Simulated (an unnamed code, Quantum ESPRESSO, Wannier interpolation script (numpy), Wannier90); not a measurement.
# MoP: spin Hall conductivity from Wannier functions, part 2 of 2

Aim: the intrinsic spin Hall conductivity of MoP and its change with filling.

unnamed code; PBEsol, plane waves, spinors with spin–orbit coupling; Wannier interpolation.

So far. Step 2 (The state with spin–orbit coupling): The run, held to time reversal, converged; its Fermi energy lies at 17.22 eV on this program's zero. Step 3 (Wannier functions): The run wrote the overlaps, projections and energies for the next step.

## Step 4: Berry-phase sums

Level of this step: Wannier interpolation of PBEsol plane-wave DFT on spinors with spin-orbit coupling, PAW potentials; rigid bands, intrinsic parts (Wannier interpolation script (numpy)).

The spin Berry curvature peaks sharply where spin–orbit coupling splits states near the Fermi energy, so the sum is repeated on finer meshes, and a temperature smooths the occupation step.

A script picks the subspace from the projections, lowers the spread by a short descent, and takes spin and orbital operators from the orthonormalised projections. Pairs of states closer than 0.02 eV are damped in the spin and orbital sums (the key broadening serves the optics alone). Meshes are rounded to multiples of the Wannier mesh, and the results are averaged over the point group, which imposes its zeros and equalities. The tops of the windows are set anew from the energies on the Wannier mesh. 

File berry.in:

```
seed = w
model = projections
fermi_energy = 17.21648
temperature = 300
threads = 2
electrons = 11
meshes = 30 30 24  60 60 48  95 95 76
reduce_mesh = true
outer_window = 3.09 58.33
frozen_window = 3.09 20.22
subspace_iterations = 15
spread_steps = 150
start = atomic
broadening = 0.1
plane = -0.5 -0.5 -0.0  1 0 0  0 1 0
plane_points = 61
node_window = 0.2
node_mesh = 14
bands_file = bands.tsv
path = 0 0 0  0.5 0 0  0.33333333 0.33333333 0  0 0 0  0 0 0.5  0.5 0 0.5
check_window = 1.5
```

On the command line:

```
> python berry.py berry.in
```

The program printed:

```text
Wannier interpolation of Berry-phase quantities

 bands 78, functions 26, k-points 100 (5 5 4), neighbours 8
 states in the outer window: 60 to 68; frozen: 14 to 18
 subspace: Omega_I = 22.3661 A^2 after 15 iterations; least singular value of the projections 7.88e-02; spread descent 150 steps; share on the trial orbitals 0.9799
 total spread 28.4337 A^2
   n      centre (A)                     spread (A^2)
   1    0.2854    0.5534   -0.0820     1.2159
   2   -0.2130    0.5233    0.0607     1.2038
   3    0.1692    0.2579    0.6326     1.2205
   4   -0.1960    0.2544   -0.6222     1.2161
   5   -0.7233    0.4803   -0.1329     1.2223
   6    0.7449    0.4667    0.1132     1.2213
[...]
sums are averaged over 24 operations of the point group (12 with time reversal)
 Fermi level of the model for 11 electrons at 300 K: 17.1323 eV (-84 meV from the typed one)

 bands on the path within 1.5 eV of the Fermi level: miss against the run's own, r.m.s. 23.1 meV, largest 177 meV (639 levels)
 model ready after 32 s

 anomalous Hall conductivity at the Fermi level (S/cm)
   mesh            T = 0: yz          zx          xy    |  T: yz          zx          xy       seconds   points summed
   30   30   24          0.0         0.0         0.0  |         0.0         0.0         0.0      23.4     21600
   60   60   48          0.0         0.0         0.0  |         0.0         0.0         0.0      14.4     13300
   95   95   76          0.0         0.0         0.0  |         0.0         0.0         0.0      43.1     40000
 mesh 30 30 24: spin Hall z:xy x:yz y:zx     244.8     228.0     107.4; orbital    1906.2    2476.7    3292.7; Nernst   0.000   0.000   0.000
 mesh 60 60 48: spin Hall z:xy x:yz y:zx     272.3     241.9      14.6; orbital    1911.9    2473.1    3301.8; Nernst   0.000   0.000   0.000
 mesh 95 95 76: spin Hall z:xy x:yz y:zx     270.4     242.1      15.9; orbital    1915.8    2473.5    3300.7; Nernst   0.000   0.000   0.000
 largest part removed by the averaging on the shifted mesh 30 30 24 (noise of model and mesh): ahc 3, shc 59, ohc 36

 at the Fermi level, T = 300 K: states below 11.000, density of states 0.794 /eV a cell
[...]
plasma energies xx yy zz (eV):    5.139    5.139    5.990
[...]
spin Hall conductivity ((hbar/e) S/cm); rows current, columns field
   x         0.0        0.0        0.0
             0.0        0.0      242.1
             0.0      -15.9        0.0
   y         0.0        0.0     -242.1
             0.0        0.0        0.0
            15.9        0.0        0.0
   z         0.0      270.4        0.0
          -270.4        0.0        0.0
             0.0        0.0        0.0
 orbital (atom-centred) Hall conductivity ((hbar/e) S/cm); rows current, columns field
   x         0.0        0.0        0.0
             0.0        0.0     2473.5
             0.0    -3300.7        0.0
   y         0.0        0.0    -2473.5
             0.0        0.0        0.0
          3300.7        0.0        0.0
   z         0.0     1915.8        0.0
         -1915.8        0.0        0.0
             0.0        0.0        0.0
[...]
curvature map on 61 x 61 points: largest |Omega| x y z (A^2)        2.6        5.5      115.1

 touching points of neighbouring bands within 0.2 eV: 5 found (2 s; the search isn't exhaustive)
    k (fractional)              lower band  E-EF (eV)  Chern number
   0.2000   0.0000   0.0000       11       0.042 line or unresolved
   0.0000  -0.2000   0.0000       11       0.042 line or unresolved
   0.2000  -0.2000   0.0000       11       0.042 line or unresolved
  -0.2000   0.0000   0.0000       11       0.042 line or unresolved
  -0.2000   0.2000   0.0000       11       0.042 line or unresolved

 done after 120 s
```

Wall time 2 min (2 threads of Arm Neoverse N1, shared host); peak memory 0.41 GiB.

Counting electrons on the dense mesh moves the Fermi energy by -84 meV from the typed one; the mesh and smearing of the self-consistent run and the miss of the model all enter. All sums of the script use the moved value.

The model follows the run's bands within 1.5 eV of the Fermi energy to 23 meV r.m.s. and 177 meV at worst, inside the 50 and 400 meV that were set as limits.

Wannier model against the run's bands. Electronic bands along the path, in eV, zero at the Fermi level of the self-consistent run; # counts the bands kept:

| point | #7 | #8 | #9 | #10 | #11 | #12 | #13 | #14 |
| --- | --- | --- | --- | --- | --- | --- | --- | --- |
| Γ | -0.76 | -0.76 | 0.17 | 0.17 | 0.27 | 0.27 | 4.85 | 4.85 |
| M | -1.40 | -1.32 | -0.49 | -0.48 | 1.49 | 1.57 | 2.48 | 2.55 |
| K | -1.68 | -1.61 | -0.23 | -0.09 | 0.55 | 0.56 | 0.67 | 0.81 |
| Γ | -0.76 | -0.76 | 0.17 | 0.17 | 0.27 | 0.27 | 4.85 | 4.85 |
| A | -1.83 | -1.83 | -1.69 | -1.69 | 1.26 | 1.26 | 2.86 | 2.86 |
| L | -1.14 | -1.13 | 1.40 | 1.41 | 1.77 | 1.78 | 4.01 | 4.07 |

The same for DFT:

```
point     #7     #8     #9    #10   #11   #12   #13   #14
    Γ  -0.76  -0.76   0.17   0.17  0.27  0.27  4.06  4.06
    M  -1.32  -1.32  -0.48  -0.48  1.64  1.64  2.30  2.30
    K  -1.63  -1.55  -0.21  -0.06  0.60  0.61  0.65  0.80
    Γ  -0.76  -0.76   0.17   0.17  0.27  0.27  4.06  4.06
    A  -1.83  -1.83  -1.69  -1.69  1.26  1.26  2.86  2.86
    L  -1.14  -1.14   1.36   1.36  1.77  1.77  3.50  3.50
```

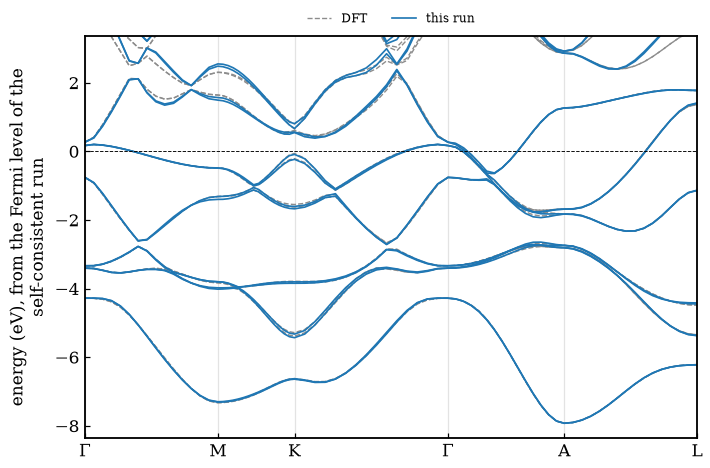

Electronic bands along the path; dashed: DFT.

On the meshes from coarse to fine the spin Hall component z:xy at 300 K reads 245, 272 and 270 (hbar/e) S/cm. The last step changes it by under 1 %.

T = 300 K, mesh [95, 95, 76]. The spin Hall conductivity by shift of the Fermi energy, zero at the neutral filling; values in (hbar/e) S/cm:

| shift of the Fermi energy (eV) | z:xy | x:yz | y:zx |
| --- | --- | --- | --- |
| -1.4 | -54.1 | -263 | -225 |
| -1.2 | -5.40 | -368 | -248 |
| -1.0 | 47.5 | -124 | -156 |
| -0.8 | 87.2 | 248 | 236 |
| -0.6 | 81.0 | 309 | 264 |
| -0.4 | 160 | 392 | 237 |
| -0.2 | 214 | 311 | 72 |
| 0.0 | 270 | 242 | 15.9 |
| 0.2 | 334 | 184 | -29.4 |
| 0.4 | 329 | 167 | -35.7 |
| 0.6 | 233 | 93.7 | -17.1 |
| 0.8 | 71.9 | -5.3 | -24.2 |
| 1.0 | -32.4 | -20.9 | -75.1 |
| 1.2 | -217 | -58.2 | 11.9 |
| 1.4 | -62.8 | 17.2 | 118 |

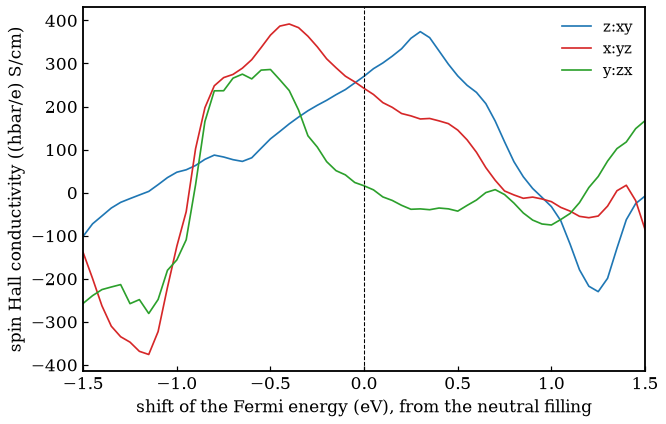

Spin Hall conductivity against shift of the Fermi energy.

The orbital current is built from atom-centred L of all projected shells; its size, and at times its sign, hang on that choice and on the model.

T = 300 K, mesh [95, 95, 76]. The orbital Hall conductivity by shift of the Fermi energy, zero at the neutral filling; values in (hbar/e) S/cm:

```csv
shift of the Fermi energy (eV),z:xy,x:yz,y:zx
-1.4,2892,2476,2637
-1.2,2920,2646,2788
-1.0,2880,2823,2911
-0.8,2782,2808,3011
-0.6,2602,2807,3123
-0.4,2377,2721,3206
-0.2,2134,2564,3267
0.0,1916,2473,3301
0.2,1704,2423,3308
0.4,1587,2383,3317
0.6,1470,2337,3383
0.8,848,2278,3949
1.0,645,2192,4195
1.2,529,2032,4357
1.4,302,1708,4853
```

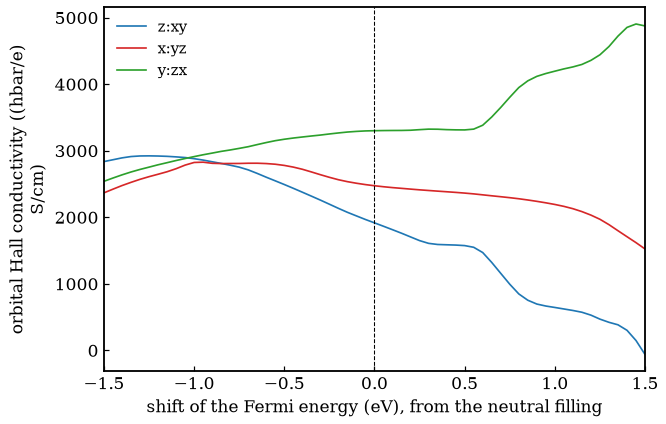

Orbital Hall conductivity, plotted against shift of the Fermi energy.

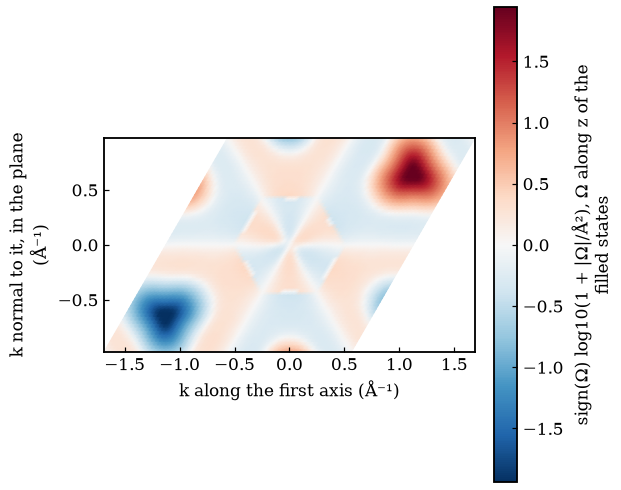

Sign(Ω) log10(1 + |Ω|/Å²), Ω along z of the filled states over k along [1.0, 0.0, 0.0] and k along [0.0, 1.0, 0.0].

Touching points found near the Fermi energy:

```
  k1    k2  k3  lower band of the model  E - EF (eV)  Chern number (0: line or unresolved)
 0.2     0   0                       11        0.042                                     0
   0  -0.2   0                       11        0.042                                     0
 0.2  -0.2   0                       11        0.042                                     0
-0.2     0   0                       11        0.042                                     0
-0.2   0.2   0                       11        0.042                                     0
```

Lorentzian half width 0.1 eV; sound only where both levels lie in the frozen window. The interband conductivity by photon energy:

| photon energy (eV) | Re xx = Re yy (S/cm) | Re zz (S/cm) |
| --- | --- | --- |
| 0.0000 | 406 | 270 |
| 0.2500 | 464 | 258 |
| 0.5000 | 695 | 282 |
| 0.7500 | 1345 | 362 |
| 1.0000 | 1947 | 558 |
| 1.2500 | 2325 | 998 |
| 1.5000 | 2642 | 2114 |
| 1.7500 | 3235 | 5441 |
| 2.0000 | 4442 | 4861 |
| 2.2500 | 5849 | 3481 |
| 2.5000 | 6281 | 4154 |
| 2.7500 | 6464 | 5770 |
| 3.0000 | 6796 | 8225 |
| 3.2500 | 5409 | 8535 |
| 3.5000 | 4424 | 8146 |
| 3.7500 | 4237 | 6692 |
| 4.0000 | 4288 | 5819 |
| 4.2500 | 4536 | 6518 |
| 4.5000 | 5084 | 9259 |
| 4.7500 | 7127 | 15194 |
| 5.0000 | 9815 | 16532 |
| 5.2500 | 9682 | 18132 |
| 5.5000 | 9528 | 17693 |
| 5.7500 | 10631 | 14950 |
| 6.0000 | 10664 | 15839 |

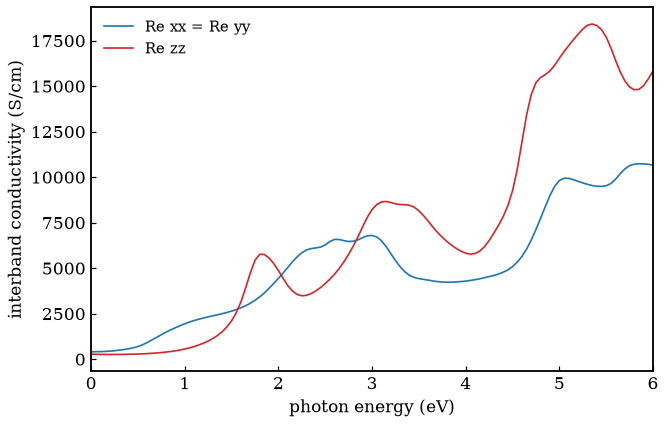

Interband conductivity against photon energy.

## Step 5: A changed input

One choice of the model is changed to see whether the results hang on it: no averaging over the point group.

File berry.in:

```
seed = w
model = projections
fermi_energy = 17.21648
temperature = 300
threads = 2
electrons = 11
meshes = 30 30 24
outer_window = 3.09 58.33
frozen_window = 3.09 20.22
subspace_iterations = 15
spread_steps = 150
start = atomic
broadening = 0.1
symmetrise = false
reduce_mesh = false
bands_file = bands.tsv
path = 0 0 0  0.5 0 0  0.33333333 0.33333333 0  0 0 0  0 0 0.5  0.5 0 0.5
check_window = 1.5
```

On the command line:

```
> python berry.py berry.in
```

The program printed:

```text
Wannier interpolation of Berry-phase quantities

 bands 78, functions 26, k-points 100 (5 5 4), neighbours 8
 states in the outer window: 60 to 68; frozen: 14 to 18
 subspace: Omega_I = 22.3661 A^2 after 15 iterations; least singular value of the projections 7.88e-02; spread descent 150 steps; share on the trial orbitals 0.9799
 total spread 28.4337 A^2
   n      centre (A)                     spread (A^2)
   1    0.2854    0.5534   -0.0820     1.2159
   2   -0.2130    0.5233    0.0607     1.2038
   3    0.1692    0.2579    0.6326     1.2205
   4   -0.1960    0.2544   -0.6222     1.2161
   5   -0.7233    0.4803   -0.1329     1.2223
   6    0.7449    0.4667    0.1132     1.2213
[...]
sums are averaged over 1 operations of the point group (0 with time reversal)
 Fermi level of the model for 11 electrons at 300 K: 17.1346 eV (-82 meV from the typed one)

 bands on the path within 1.5 eV of the Fermi level: miss against the run's own, r.m.s. 23.1 meV, largest 177 meV (639 levels)
 model ready after 37 s

 anomalous Hall conductivity at the Fermi level (S/cm)
   mesh            T = 0: yz          zx          xy    |  T: yz          zx          xy       seconds   points summed
   30   30   24         11.9        16.5        -6.5  |         2.1        -0.5         0.8      23.4     21600
 mesh 30 30 24: spin Hall z:xy x:yz y:zx     238.8     234.6      77.3; orbital    1902.4    2469.2    3328.0; Nernst   0.043  -0.053  -0.088
 largest part removed by the averaging on the shifted mesh 30 30 24 (noise of model and mesh): ahc 0, shc 0, ohc 0

 at the Fermi level, T = 300 K: states below 11.002, density of states 0.794 /eV a cell
 anomalous Nernst conductivity yz zx xy (A/(m K)):     0.043    -0.053    -0.088
 plasma energies xx yy zz (eV):    5.090    5.091    6.093
[...]
spin Hall conductivity ((hbar/e) S/cm); rows current, columns field
   x         6.0       -7.3        1.0
            -4.5        0.4      234.6
            -6.7     -136.0        3.5
   y        -1.9       -1.7     -217.1
             7.5       19.9        4.9
            77.3      -63.6       15.5
   z         8.7      238.8        1.6
          -256.7       -4.8        3.6
             6.8        2.4        0.0
 orbital (atom-centred) Hall conductivity ((hbar/e) S/cm); rows current, columns field
   x        -2.0        2.3       -0.2
             1.7       -2.2     2469.2
            -5.8    -3257.4        1.8
   y        -2.7        1.1    -2482.6
             1.1        5.5        0.9
          3328.0        6.7      -10.2
   z         1.4     1902.4        0.1
         -1905.9       -2.6       -4.6
            -0.1      -10.7       -1.0
 Berry curvature dipole D_ab:   0.0018   0.0012   0.0106   0.0009  -0.0006  -0.0097   0.0084   0.0015  -0.0012

[...]
done after 61 s
```

It took 61 s on 2 threads; peak memory 0.41 GiB.

Read from the output:

| Property | Result |
| --- | --- |
| gauge-invariant spread | 22.37 Å² |
| miss along the path near the Fermi energy, r.m.s. | 0.02313 eV |
| miss along the path near the Fermi energy, largest | 0.1775 eV |
| total spread | 28.43 Å² |

On the same mesh the spin Hall value goes from 245 to 239 (hbar/e) S/cm, a change of 2.4 %, so on this mesh it hardly hangs on this choice.

## Step 6: A variant

One choice of the model is changed to see whether the results hang on it: a higher frozen window.

Edit berry.in of step 5 so:

```diff
@@ -6,5 +6,5 @@
 electrons = 11
-meshes = 30 30 24
+meshes = 30 30 24  60 60 48
+reduce_mesh = true
 outer_window = 3.09 58.33
-frozen_window = 3.09 20.22
 subspace_iterations = 15
@@ -13,4 +13,3 @@
 broadening = 0.1
-symmetrise = false
-reduce_mesh = false
+frozen_window = 3.09 23.22
 bands_file = bands.tsv
```

On the command line:

```
> python berry.py berry.in
```

The program printed:

```text
Wannier interpolation of Berry-phase quantities

 bands 78, functions 26, k-points 100 (5 5 4), neighbours 8
 states in the outer window: 60 to 68; frozen: 17 to 20
 subspace: Omega_I = 24.2473 A^2 after 15 iterations; least singular value of the projections 7.91e-02; spread descent 150 steps; share on the trial orbitals 0.9746
 total spread 30.9496 A^2
   n      centre (A)                     spread (A^2)
   1    0.1637    0.5155   -0.0783     1.2252
   2   -0.1568    0.5120   -0.0878     1.2262
   3    0.1290    0.3030    0.6044     1.3271
   4   -0.1804    0.3061    0.5939     1.3249
   5   -0.7501    0.4351   -0.0136     1.3280
   6    0.7579    0.4289    0.0412     1.3282
[...]
sums are averaged over 24 operations of the point group (12 with time reversal)
 Fermi level of the model for 11 electrons at 300 K: 17.1384 eV (-78 meV from the typed one)

 bands on the path within 1.5 eV of the Fermi level: miss against the run's own, r.m.s. 20.7 meV, largest 110 meV (637 levels)
 model ready after 25 s

 anomalous Hall conductivity at the Fermi level (S/cm)
   mesh            T = 0: yz          zx          xy    |  T: yz          zx          xy       seconds   points summed
   30   30   24          0.0         0.0         0.0  |         0.0         0.0         0.0      23.4     21600
   60   60   48          0.0         0.0         0.0  |         0.0         0.0         0.0      14.5     13300
 mesh 30 30 24: spin Hall z:xy x:yz y:zx     259.1     223.8      47.3; orbital    1906.1    2667.4    3448.9; Nernst   0.000   0.000   0.000
 mesh 60 60 48: spin Hall z:xy x:yz y:zx     282.4     175.8      82.1; orbital    1916.4    2665.9    3449.0; Nernst   0.000   0.000   0.000
 largest part removed by the averaging on the shifted mesh 30 30 24 (noise of model and mesh): ahc 4, shc 39, ohc 24

 at the Fermi level, T = 300 K: states below 11.001, density of states 0.783 /eV a cell
[...]
plasma energies xx yy zz (eV):    5.109    5.109    6.101
[...]
spin Hall conductivity ((hbar/e) S/cm); rows current, columns field
   x         0.0        0.0        0.0
             0.0        0.0      175.8
             0.0      -82.1        0.0
   y         0.0        0.0     -175.8
             0.0        0.0        0.0
            82.1        0.0        0.0
   z         0.0      282.4        0.0
          -282.4        0.0        0.0
             0.0        0.0        0.0
 orbital (atom-centred) Hall conductivity ((hbar/e) S/cm); rows current, columns field
   x         0.0        0.0        0.0
             0.0        0.0     2665.9
             0.0    -3449.0        0.0
   y         0.0        0.0    -2665.9
             0.0        0.0        0.0
          3449.0        0.0        0.0
   z         0.0     1916.4        0.0
         -1916.4        0.0        0.0
             0.0        0.0        0.0
[...]
done after 63 s
```

Run time: 63 s. Hardware: 2 threads; peak memory 0.41 GiB.

Read from the output:

```yaml
gauge_invariant_spread: 24.25 Å²
miss_along_the_path_near_the_fermi_energy_r_m_s: 0.02067 eV
miss_along_the_path_near_the_fermi_energy_largest: 0.1103 eV
total_spread: 30.95 Å²
```

On the same mesh the spin Hall value goes from 272 to 282 (hbar/e) S/cm, a change of 3.6 %, so on this mesh it hardly hangs on this choice.

## Step 7: By hand

The volume an atom is 14.35 Å³, and its cube root, d = 2.43 Å, serves as a length scale. One conductance quantum over that length gives (e²/h)/d = 3.874×10⁻⁵ S / 2.43×10⁻⁸ cm = 1594 S/cm. The computed 270 (ħ/e) × S/cm is 0.17 of that. For a sample with a resistivity of 50 μΩ cm (σ = 2×10⁴ S/cm, a value assumed for the example) the spin Hall angle, θ = (2e/ħ) σ_s/σ, would be 2 × 270/20000 = 2.7 %; authors who leave out the factor 2 quote half of that.

## Step 8: Summary of results

| Property | Result |
| --- | --- |
| spin Hall conductivity z:xy (spin:current,field) at 300 K | 270 (hbar/e) S/cm |
| orbital Hall conductivity z:xy at 300 K, atom-centred L of all projected shells | 1916 (hbar/e) S/cm |
| Wannier functions | 26, miss along the path 23 meV r.m.s. near the Fermi energy |

In words: The spin Hall conductivity z:xy is 270 (hbar/e) S/cm. Within ±1.0 eV this spin Hall component is largest in size, about 374, with the Fermi energy shifted by 0.30 eV; away from zero shift the mesh wasn't checked. The curvature on the map reaches about 115 Å². Only the intrinsic part is computed; wherever there are carriers, scattering adds side-jump and skew parts of either sign.

[Logs and program files are shortened in this print: banners, set-up blocks, solver, clock and traceback lines can be left out without a mark of their own.]

[Logs are printed without paths, hosts, clocks, repeated set-up lines and the standing remarks that a program may print on its own settings, such as how far it seeks lower states.]

[Hosts, paths, dates, database ids (printed as entryN), source tags and the programs' standing remarks are cut or masked in the printed files.]

[Where a cell is said to come from a database of computed structures, the database is the Materials Project.]

[Lattice constants of own cells that a recipe calls measured were typed without a cited source.]

[This study's Quantum ESPRESSO runs used version 7.5.]
